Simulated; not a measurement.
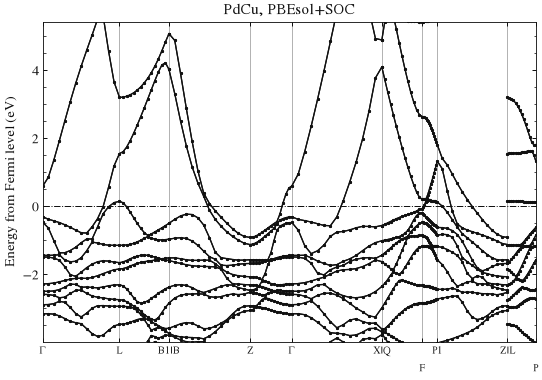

Band structure. Energies are counted from the Fermi level.

Q: Which Bravais lattice do the labels of the path belong to?

A: A rhombohedral lattice: the path Γ–L–B1|B–Z–Γ–X|Q–F–P1–Z|L–P runs through the special points of its Brillouin zone.

Structure: PdCu, space group R-3m (No. 166), 2 atoms in the primitive cell; a = 2.709 Å, c = 12.657 Å (hexagonal axes).

PBEsol, built-in PAW, spin-orbit coupling, no magnetisation, 11×11×11 k mesh, 420 eV cutoff, Fermi-Dirac smearing of 0.05 eV.

Q: Does this material conduct, going by its bands?

A: A metal: 6 spinor bands cross the Fermi level along this path (the two partners of a degenerate pair count as two).

Q: Which levels at Γ lie nearest to the Fermi level?

A: At Γ the nearest levels lie 0.32 eV below and 0.59 eV above the Fermi level.

The PAW data sets were made with another functional. The cell is at −4 GPa in this functional. The cell comes from a database of computed structures, and whether it is the stable form of this composition wasn't checked. In reduced coordinates of the cell that was run, L is (0.5, 0, 0), B1 is (0.5, 0.19, −0.19), B is (0.81, 0.5, 0.19), Z is (0.5, 0.5, 0.5), X is (0.345, 0, −0.345), Q is (0.655, 0.345, 0), F is (0.5, 0.5, 0), P1 is (0.655, 0.655, 0.19) and P is (0.81, 0.345, 0.345).

The PBEsol band structure with spin-orbit coupling behind this (2 atoms in its input) took 50 s on 2 threads of Arm Neoverse V1, with a peak memory of 0.62 GiB. The command was `dft run input.yaml --threads 2 --pin off --max-ram 5632MiB --backend cpu --events-out ev --progress --plain --runs-dir out`. The host was shared, and the program was a development build.
